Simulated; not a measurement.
# Light absorbed by a sheet of PdS₂

A sheet of PdS₂, a = 3.552 Å in the plane. Its cell was built from a single layer of NiS₂, with all Ni replaced by Pd. The run used r²SCAN, for independent particles, on a mesh of 15 × 15 × 1 k-points, with Gaussian lines of 0.17 eV full width. The curve is for a free sheet in a vacuum, with light falling on it at a right angle.

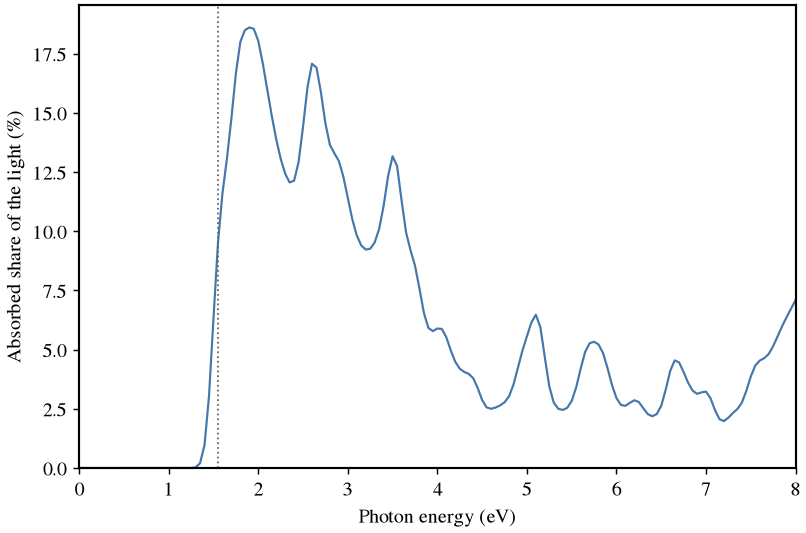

The dotted line marks the smallest vertical gap on the mesh, 1.56 eV. In the range drawn absorption is strongest at 1.9 eV, where the sheet takes up 18.6 % of the light. At 3 eV it absorbs 11.4 %.

The attraction between electron and hole, which binds excitons especially strongly in sheets, is left out. Local fields are left out too. r²SCAN as a rule gives too small a gap, which the missing attraction, strong in sheets, offsets in part. Whether the sheet is stable in this form isn't tested.

Unless a measurement is named, the values are calculated.

Run time: 9.3 s on 4 threads of AMD EPYC 9R45 (Zen 5), shared host (SCF and optical response, r2SCAN, PdS2, 3 atoms, k-mesh 9×9×1, cutoff 500 eV, dense mesh 15×15×1).
